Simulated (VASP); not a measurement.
# GaN with r2SCAN + rVV10: from relaxation to properties

Aim: relax GaN with r2SCAN + rVV10, compute its properties on that cell and hold them against experiment. The steps: relaxing cell and atoms (r2SCAN + rVV10), second relaxation, density, ELF and potential (r2SCAN + rVV10), bands along the symmetry lines (r2SCAN + rVV10), density of states (r2SCAN + rVV10), vibrations at Γ (r2SCAN + rVV10), elastic constants (r2SCAN + rVV10), independent-particle dielectric function (r2SCAN + rVV10) and bands along the symmetry lines (r2SCAN + rVV10 + SOC). Left out of this account: 1 further run (core levels: core levels are not valid at this level). The start is a cell from a database of measured crystal structures.

Calculated with VASP 6.6.1; r2SCAN with rVV10; plane waves and PAW (Ga_d, N), in the first sound run; inputs show where later runs differ.

The experiments to compare with:

For GaN, wurtzite (bulk w-GaN, literature), “Vacancy defect in bulk and at (10overline10) surface of GaN: A combined first-principles theoretical and experimental analysis” (2017, arxiv:1710.05670) quotes earlier work: lattice constant a (a, Expt. column of Table I) 3.189 Å; lattice constant c (c, Expt. column of Table I) 5.186 Å.

For GaN, wurtzite (literature experimental value, sample not described, 2 K), “On the origin of Blue Luminescence in Mg doped GaN” (2017, arxiv:1708.04036) quotes earlier work: band gap (band gap at 2 K) 3.51 eV [Literature value quoted for comparison without method or sample details; may be an …].

For GaN, wurtzite (bulk single crystal used as calibration reference), “Dual Optical Marker Raman Characterization of Strained GaN-channels on AlN Using AlN/GaN/AlN Quantum Wells and 15N Isotopes” (2015, arxiv:1502.00072) gives, by Raman spectroscopy, 488 nm, backscattering: Raman mode (E2(high)) 567.4 cm⁻¹ [bulk reference crystal measured as a calibration].

The database entry behind the starting cell differs from later determinations by our own check (thin film, about 0.3 % long), so it need not match the best structure at ambient conditions.

## Step 1: The structure

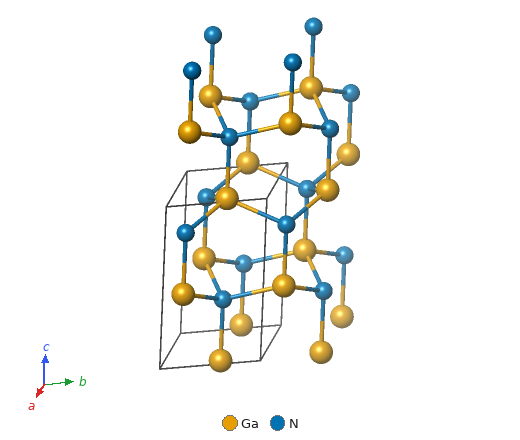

The starting structure, seen slightly off an axis (gallium orange, nitrogen blue). 2×2×2 cells are drawn.

Structure file:

```cif
data_structure
_symmetry_space_group_name_H-M 'P6_3mc'
_symmetry_Int_Tables_number 186
_cell_length_a 3.1972
_cell_length_b 3.1972
_cell_length_c 5.2070
_cell_angle_alpha 90.000
_cell_angle_beta 90.000
_cell_angle_gamma 120.000
_cell_volume 46.10
loop_
_atom_site_label
_atom_site_type_symbol
_atom_site_symmetry_multiplicity
_atom_site_Wyckoff_symbol
_atom_site_fract_x
_atom_site_fract_y
_atom_site_fract_z
_atom_site_occupancy
Ga1 Ga 2 b 0.66667 0.33333 0.59120 1
N1 N 2 b 0.66667 0.33333 0.96880 1
```

## Step 2: Relaxing cell and atoms (r2SCAN + rVV10)

Properties are meant for the cell that this level of theory prefers, so cell and atoms are relaxed first (ISIF = 3) until forces and stress are small; EDIFFG sets the threshold. r2SCAN adds the kinetic-energy density, costs more than a GGA and is run with LASPH. LUSE_VDW switches on a nonlocal correlation term for dispersion.

File INCAR:

```
SYSTEM = GaN
PREC = Accurate
ENCUT = 520
EDIFF = 1E-06
NELM = 100
ISMEAR = 0
SIGMA = 0.05
LREAL = .FALSE.
ALGO = Normal
METAGGA = R2SCAN
LUSE_VDW = .TRUE.
IVDW_NL = 2
BPARAM = 11.95
CPARAM = 0.0093
LASPH = .TRUE.
NBANDS = 24
LORBIT = 11
LWAVE = .FALSE.
LCHARG = .FALSE.
KPAR = 4
IBRION = 2
NSW = 60
ISIF = 3
EDIFFG = -0.01
```

File POSCAR:

```
GaN
1.0
    3.1972000000      0.0000000000      0.0000000000
   -1.5986000000      2.7688564210      0.0000000000
    0.0000000000      0.0000000000      5.2070000000
Ga N
2 2
Direct
    0.6666666667      0.3333333333      0.5912000000
    0.3333333333      0.6666666667      0.0912000000
    0.6666666667      0.3333333333      0.9688000000
    0.3333333333      0.6666666667      0.4688000000
```

File KPOINTS:

```
Automatic mesh
0
Gamma
8 8 5
0 0 0
```

Potentials, in the order of the species: Ga_d and N (PBE family, release 64).

Run with:

```
> mpirun -np 4 vasp_std
```

The log of the run:

```text
[banner, memory and clock lines left out]
running    4 mpi-ranks, on    1 nodes
 distrk:  each k-point on    1 cores,    4 groups
 distr:  one band on    1 cores,    1 groups

 POSCAR found type information on POSCAR GaN
 POSCAR found :  2 types and       4 ions
|                                                                             |
|               ----> ADVICE to this user running VASP <----                  |
|                                                                             |
|     You have switched on vdW-DFT.                                           |
|     This routine was written and supplied by Jiri Klimes. We recommend      |
|     that you carefully read and cite the following publications:            |
|       J. Klimes, D.R. Bowler, A. Michelides                                 |
|          J. Phys.: Cond Matt. 22 022201 (2010)                              |
|       J. Klimes, D.R. Bowler, A. Michelides                                 |
|          Phys. Rev. B. 83, 195131 (2011)                                    |
|     and references therein.                                                 |
|                                                                             |

|                                                                             |
|               ----> ADVICE to this user running VASP <----                  |
|                                                                             |
|     You enforced a specific xc type in the INCAR file but a different       |
|     [... a line on the potential file left out ...]
|     I HOPE YOU KNOW WHAT YOU ARE DOING!                                     |
|                                                                             |

 LDA part: xc-table for (None), standard interpolation
 POSCAR, INCAR and KPOINTS ok, starting setup
 FFT: planning ... GRIDC
 FFT: planning ... GRID_SOFT
 FFT: planning ... GRID
 WAVECAR not read
 entering main loop
       N       E                     dE             d eps       ncg     rms          rms(c)
Total rVV10 correction in eV:      0.9283319    38.6842481
Total rVV10 correction in eV:      0.9283319    38.6842481
Total rVV10 correction in eV:      0.9283319    38.6842481
Total rVV10 correction in eV:      0.9283319    38.6842481
DAV:   1     0.247095383901E+03    0.24710E+03   -0.18735E+04  1600   0.288E+03
DAV:   2    -0.212860198135E+02   -0.26838E+03   -0.25619E+03  1632   0.512E+02
DAV:   3    -0.517009679472E+02   -0.30415E+02   -0.30185E+02  1688   0.142E+02
DAV:   4    -0.525810737971E+02   -0.88011E+00   -0.87886E+00  1864   0.273E+01
DAV:   5    -0.525982031225E+02   -0.17129E-01   -0.17121E-01  1712   0.329E+00    0.100E+01
Total rVV10 correction in eV:      0.9678260    38.6842476
Total rVV10 correction in eV:      0.9678260    38.6842476
Total rVV10 correction in eV:      0.9678260    38.6842476
Total rVV10 correction in eV:      0.9678260    38.6842476
DAV:   6    -0.425963125100E+02    0.10002E+02   -0.88578E+00  2400   0.542E+01    0.306E+00
Total rVV10 correction in eV:      0.9802156    38.6842474
Total rVV10 correction in eV:      0.9802156    38.6842474
Total rVV10 correction in eV:      0.9802156    38.6842474
Total rVV10 correction in eV:      0.9802156    38.6842474
DAV:   7    -0.428103716238E+02   -0.21406E+00   -0.19486E+00  1664   0.106E+01    0.263E+00
Total rVV10 correction in eV:      0.9866446    38.6842474
Total rVV10 correction in eV:      0.9866446    38.6842474
Total rVV10 correction in eV:      0.9866446    38.6842474
Total rVV10 correction in eV:      0.9866446    38.6842474
DAV:   8    -0.428293907712E+02   -0.19019E-01   -0.10850E-01  2016   0.695E+00    0.687E-01
Total rVV10 correction in eV:      0.9941973    38.6842474
Total rVV10 correction in eV:      0.9941973    38.6842474
Total rVV10 correction in eV:      0.9941973    38.6842474
Total rVV10 correction in eV:      0.9941973    38.6842474
DAV:   9    -0.428257401640E+02    0.36506E-02   -0.45630E-02  2400   0.313E+00    0.164E-01
Total rVV10 correction in eV:      0.9937580    38.6842474
Total rVV10 correction in eV:      0.9937580    38.6842474
Total rVV10 correction in eV:      0.9937580    38.6842474
Total rVV10 correction in eV:      0.9937580    38.6842474
DAV:  10    -0.428259707898E+02   -0.23063E-03   -0.45722E-03  2120   0.721E-01    0.569E-02
Total rVV10 correction in eV:      0.9940833    38.6842474
Total rVV10 correction in eV:      0.9940833    38.6842474
Total rVV10 correction in eV:      0.9940833    38.6842474
Total rVV10 correction in eV:      0.9940833    38.6842474
DAV:  11    -0.428260932377E+02   -0.12245E-03   -0.35137E-04  1624   0.174E-01    0.189E-02
Total rVV10 correction in eV:      0.9943293    38.6842474
Total rVV10 correction in eV:      0.9943293    38.6842474
Total rVV10 correction in eV:      0.9943293    38.6842474
Total rVV10 correction in eV:      0.9943293    38.6842474
DAV:  12    -0.428261062269E+02   -0.12989E-04   -0.32585E-05  1792   0.945E-02    0.116E-02
Total rVV10 correction in eV:      0.9943744    38.6842474
Total rVV10 correction in eV:      0.9943744    38.6842474
Total rVV10 correction in eV:      0.9943744    38.6842474
Total rVV10 correction in eV:      0.9943744    38.6842474
DAV:  13    -0.428261024730E+02    0.37539E-05   -0.58583E-06  1768   0.214E-02    0.850E-03
Total rVV10 correction in eV:      0.9943784    38.6842474
Total rVV10 correction in eV:      0.9943784    38.6842474
Total rVV10 correction in eV:      0.9943784    38.6842474
Total rVV10 correction in eV:      0.9943784    38.6842474
DAV:  14    -0.428261020300E+02    0.44300E-06   -0.34265E-06  1464   0.181E-02
Total rVV10 correction in eV:      0.9943890    38.6842474
Total rVV10 correction in eV:      0.9943890    38.6842474
Total rVV10 correction in eV:      0.9943890    38.6842474
Total rVV10 correction in eV:      0.9943890    38.6842474
Total rVV10 correction in eV:      0.9943786    38.6842474
Total rVV10 correction in eV:      0.9943786    38.6842474
Total rVV10 correction in eV:      0.9943786    38.6842474
Total rVV10 correction in eV:      0.9943786    38.6842474
   1 F= -.42826102E+02 E0= -.42826102E+02  d E =-.428261E+02
 curvature:   0.00 expect dE= 0.000E+00 dE for cont linesearch  0.000E+00
 trial: gam= 0.00000 g(F)=  0.682E-03 g(S)=  0.228E-01 ort = 0.000E+00 (trialstep = 0.100E+01)
 search vector abs. value=  0.234E-01
 bond charge predicted
       N       E                     dE             d eps       ncg     rms          rms(c)
Total rVV10 correction in eV:      0.9953088    38.6842474
Total rVV10 correction in eV:      0.9953088    38.6842474
Total rVV10 correction in eV:      0.9953088    38.6842474
Total rVV10 correction in eV:      0.9953088    38.6842474
DAV:   1    -0.430478026373E+02   -0.22170E+00   -0.31711E+00  1792   0.380E+01    0.294E+00
Total rVV10 correction in eV:      0.9877086    38.6842486
Total rVV10 correction in eV:      0.9877086    38.6842486
Total rVV10 correction in eV:      0.9877086    38.6842486
Total rVV10 correction in eV:      0.9877086    38.6842486
DAV:   2    -0.428794077271E+02    0.16839E+00   -0.42109E-01  1984   0.151E+01    0.141E+00
Total rVV10 correction in eV:      0.9830129    38.6842486
Total rVV10 correction in eV:      0.9830129    38.6842486
Total rVV10 correction in eV:      0.9830129    38.6842486
Total rVV10 correction in eV:      0.9830129    38.6842486
DAV:   3    -0.428289402948E+02    0.50467E-01   -0.75445E-02  2096   0.687E+00    0.259E-01
Total rVV10 correction in eV:      0.9833843    38.6842486
Total rVV10 correction in eV:      0.9833843    38.6842486
Total rVV10 correction in eV:      0.9833843    38.6842486
Total rVV10 correction in eV:      0.9833843    38.6842486
DAV:   4    -0.428270348629E+02    0.19054E-02   -0.19162E-02  1488   0.121E+00    0.195E-01
Total rVV10 correction in eV:      0.9835504    38.6842486
Total rVV10 correction in eV:      0.9835504    38.6842486
Total rVV10 correction in eV:      0.9835504    38.6842486
Total rVV10 correction in eV:      0.9835504    38.6842486
DAV:   5    -0.428260616041E+02    0.97326E-03   -0.85417E-04  2144   0.284E-01    0.107E-01
Total rVV10 correction in eV:      0.9835892    38.6842486
Total rVV10 correction in eV:      0.9835892    38.6842486
Total rVV10 correction in eV:      0.9835892    38.6842486
Total rVV10 correction in eV:      0.9835892    38.6842486
DAV:   6    -0.428258209274E+02    0.24068E-03   -0.19544E-04  1696   0.194E-01    0.402E-02
Total rVV10 correction in eV:      0.9835955    38.6842486
Total rVV10 correction in eV:      0.9835955    38.6842486
Total rVV10 correction in eV:      0.9835955    38.6842486
Total rVV10 correction in eV:      0.9835955    38.6842486
DAV:   7    -0.428258114900E+02    0.94374E-05   -0.11031E-05  2096   0.362E-02    0.186E-02
Total rVV10 correction in eV:      0.9836021    38.6842486
Total rVV10 correction in eV:      0.9836021    38.6842486
Total rVV10 correction in eV:      0.9836021    38.6842486
Total rVV10 correction in eV:      0.9836021    38.6842486
DAV:   8    -0.428258030460E+02    0.84439E-05   -0.14639E-06  1176   0.115E-02    0.236E-03
Total rVV10 correction in eV:      0.9836022    38.6842486
Total rVV10 correction in eV:      0.9836022    38.6842486
Total rVV10 correction in eV:      0.9836022    38.6842486
Total rVV10 correction in eV:      0.9836022    38.6842486
DAV:   9    -0.428258027645E+02    0.28159E-06   -0.33767E-07   832   0.760E-03
Total rVV10 correction in eV:      0.9836065    38.6842486
Total rVV10 correction in eV:      0.9836065    38.6842486
Total rVV10 correction in eV:      0.9836065    38.6842486
Total rVV10 correction in eV:      0.9836065    38.6842486
Total rVV10 correction in eV:      0.9836044    38.6842486
Total rVV10 correction in eV:      0.9836044    38.6842486
Total rVV10 correction in eV:      0.9836044    38.6842486
Total rVV10 correction in eV:      0.9836044    38.6842486
   2 F= -.42825803E+02 E0= -.42825803E+02  d E =0.299266E-03
[...]
3 F= -.42832077E+02 E0= -.42832077E+02  d E =-.597506E-02
[...]
4 F= -.42832076E+02 E0= -.42832076E+02  d E =-.597375E-02
 curvature:  -0.25 expect dE=-0.238E-04 dE for cont linesearch -0.978E-05
 ZBRENT: accuracy reached
 trial: gam=-0.03710 g(F)=  0.594E-04 g(S)=  0.376E-04 ort = 0.967E-03 (trialstep = 0.898E+00)
 search vector abs. value=  0.575E-04
 bond charge predicted
       N       E                     dE             d eps       ncg     rms          rms(c)
Total rVV10 correction in eV:      0.9891288    38.6842482
Total rVV10 correction in eV:      0.9891288    38.6842482
Total rVV10 correction in eV:      0.9891288    38.6842482
Total rVV10 correction in eV:      0.9891288    38.6842482
DAV:   1    -0.428321205318E+02   -0.44780E-04   -0.71342E-03  1456   0.620E-01    0.354E-02
Total rVV10 correction in eV:      0.9891338    38.6842483
Total rVV10 correction in eV:      0.9891338    38.6842483
Total rVV10 correction in eV:      0.9891338    38.6842483
Total rVV10 correction in eV:      0.9891338    38.6842483
DAV:   2    -0.428321216905E+02   -0.11586E-05   -0.20957E-04  1896   0.163E-01    0.204E-02
Total rVV10 correction in eV:      0.9891387    38.6842483
Total rVV10 correction in eV:      0.9891387    38.6842483
Total rVV10 correction in eV:      0.9891387    38.6842483
Total rVV10 correction in eV:      0.9891387    38.6842483
DAV:   3    -0.428321136680E+02    0.80225E-05   -0.12623E-05  2096   0.442E-02    0.394E-03
Total rVV10 correction in eV:      0.9891378    38.6842483
Total rVV10 correction in eV:      0.9891378    38.6842483
Total rVV10 correction in eV:      0.9891378    38.6842483
Total rVV10 correction in eV:      0.9891378    38.6842483
DAV:   4    -0.428321136722E+02   -0.42382E-08   -0.24153E-06  1240   0.152E-02
Total rVV10 correction in eV:      0.9891354    38.6842483
Total rVV10 correction in eV:      0.9891354    38.6842483
Total rVV10 correction in eV:      0.9891354    38.6842483
Total rVV10 correction in eV:      0.9891354    38.6842483
Total rVV10 correction in eV:      0.9891366    38.6842483
Total rVV10 correction in eV:      0.9891366    38.6842483
Total rVV10 correction in eV:      0.9891366    38.6842483
Total rVV10 correction in eV:      0.9891366    38.6842483
   5 F= -.42832114E+02 E0= -.42832114E+02  d E =-.378910E-04
 trial-energy change:   -0.000038  1 .order   -0.000037   -0.000055   -0.000018
 step:   1.3501(harm=  1.3501)  dis= 0.00100  next Energy=   -42.832117 (dE=-0.413E-04)
 reached required accuracy - stopping structural energy minimisation
```

The job ended after 4 min (4 MPI ranks of AMD EPYC 7R43, shared host; peak memory 0.99 GiB).

Lines that name or quote the potential files are left out of all logs, and their timing lines are given in words.

OUTCAR, selected parts (step 2):

```text
ion  position               nearest neighbor table
   1  0.667  0.333  0.591-   4 1.95   4 1.95   4 1.95   3 1.97
   2  0.333  0.667  0.091-   3 1.95   3 1.95   3 1.95   4 1.97
   3  0.667  0.333  0.969-   2 1.95   2 1.95   2 1.95   1 1.97
   4  0.333  0.667  0.469-   1 1.95   1 1.95   1 1.95   2 1.97

  LATTYP: Found a hexagonal cell.
 ALAT       =     3.1972000000
 C/A-ratio  =     1.6286125360

 Subroutine GETGRP returns: Found 12 space group operations
 (whereof  6 operations were pure point group operations)

The static configuration has the point symmetry C_3v.
 The point group associated with its full space group is C_6v.

 Found     30 irreducible k-points:

   k-points           NKPTS =     30   k-points in BZ     NKDIM =     30   number of bands    NBANDS=     24

   dimension x,y,z NGX =    24 NGY =   24 NGZ =   40
   dimension x,y,z NGXF=    48 NGYF=   48 NGZF=   80

   ENCUT  =  520.0 eV  38.22 Ry    6.18 a.u.   5.94  5.94  9.68*2*pi/ulx,y,z

   NELECT =      36.0000    total number of electrons

 k-points in reciprocal lattice and weights: Automatic mesh
   0.00000000  0.00000000  0.00000000       0.003
   0.12500000  0.00000000  0.00000000       0.019
   0.25000000  0.00000000  0.00000000       0.019
   0.37500000  0.00000000  0.00000000       0.019
   0.50000000  0.00000000  0.00000000       0.009
   0.12500000  0.12500000  0.00000000       0.019
   0.25000000  0.12500000  0.00000000       0.038
   0.37500000  0.12500000  0.00000000       0.038
   0.25000000  0.25000000  0.00000000       0.019
[...]
0.25000000  0.25000000  0.40000000       0.038
   0.37500000  0.25000000  0.40000000       0.038

 average (electrostatic) potential at core
       1 -68.2078       2 -68.2078       3 -64.9173       4 -64.9173

 E-fermi :   5.3000

 k-point     1 :       0.0000    0.0000    0.0000
  band No.  band energies     occupation
    ...
     14       4.0235      2.00000
     15       4.0235      2.00000
     16       5.0585      2.00000
     17       5.0943      2.00000
     18       5.0943      2.00000
     19       7.4065      0.00000
     20       9.8843      0.00000
     21      15.0164      0.00000
     22      15.6636      0.00000
     23      15.6636      0.00000
    ...

 k-point     2 :       0.1250    0.0000    0.0000
  band No.  band energies     occupation
    ...
     14       2.9532      2.00000
     15       3.7028      2.00000
     16       3.9336      2.00000
     17       4.8970      2.00000
     18       4.9511      2.00000
     19       8.4601      0.00000
     20      10.7679      0.00000
     21      14.3657      0.00000
     22      14.8991      0.00000
     23      16.0665      0.00000
    ...

 k-point     3 :       0.2500    0.0000    0.0000
  band No.  band energies     occupation
    ...
     14       0.9980      2.00000
     15       2.1632      2.00000
     16       3.0383      2.00000
     17       4.3691      2.00000
     18       4.5805      2.00000
     19       9.8510      0.00000
     20      11.5980      0.00000
     21      13.0234      0.00000
     22      14.2681      0.00000
     23      16.0009      0.00000
    ...

  Total       -0.0150420     -0.0150420      0.0110305      0.0000000      0.0000000     -0.0000000
  in kB       -0.5301996     -0.5301996      0.3888040      0.0000000      0.0000000     -0.0000000
  external PRESSURE =      -0.2238651 kB  Pullay stress =       0.0000000 kB

  energy-cutoff  :      520.00
  volume of cell :       45.45
      direct lattice vectors                 reciprocal lattice vectors
     3.182727473  0.000000000 -0.000000000     0.314195924  0.181401101 -0.000000000
    -1.591363736  2.756322845  0.000000000     0.000000000  0.362802203  0.000000000
     0.000000000  0.000000000  5.181394635     0.000000000 -0.000000000  0.192998231

 POSITION                                       TOTAL-FORCE (eV/Angst)
 -----------------------------------------------------------------------------------
      1.59136      0.91877      3.06529        -0.000000      0.000000      0.004269
     -0.00000      1.83755      0.47459         0.000000      0.000000      0.004269
      1.59136      0.91877      5.01769        -0.000000      0.000000     -0.004269
     -0.00000      1.83755      2.42699        -0.000000      0.000000     -0.004269
 -----------------------------------------------------------------------------------
    total drift:                                0.000001      0.000003      0.007215

  FREE ENERGIE OF THE ION-ELECTRON SYSTEM (eV)
  ---------------------------------------------------
  free  energy   TOTEN  =       -42.8321136722 eV

  energy  without entropy=      -42.8321136722  energy(sigma->0) =      -42.83211367

 reached required accuracy - stopping structural energy minimisation

 total charge
# of ion       s       p       d       tot
------------------------------------------
    1        0.754   0.883  10.194  11.831
    2        0.754   0.883  10.194  11.831
    3        1.231   2.546   0.000   3.777
    4        1.231   2.546   0.000   3.777
--------------------------------------------------
tot          3.971   6.858  20.388  31.217

[... 3 further parts left out ...]
```

The gap is read on the k-mesh alone, so it is an upper bound where the band edges lie off the mesh. The PAW data sets were made with PBE, which is usual practice but a small mismatch for other functionals. The run keeps the 12 symmetry operations of its start, so it cannot find a distortion of lower symmetry.

[end of part 1 of 8]

[Lines on the potential files, build, host, timing and source positions are cut from VASP's logs without a mark.]

[Logs are printed without paths, hosts, clocks, repeated set-up lines and the standing remarks that a program may print on its own settings, such as how far it seeks lower states.]

[Hosts, paths, dates, database ids (printed as entryN), source tags and the programs' standing remarks are cut or masked in the printed files.]

[A measured line is paired with the nearest computed mode of its activity, which favours agreement.]

[In band tables of VASP the shares of atoms and orbitals are scaled to a sum of 1 inside the atoms' spheres.]
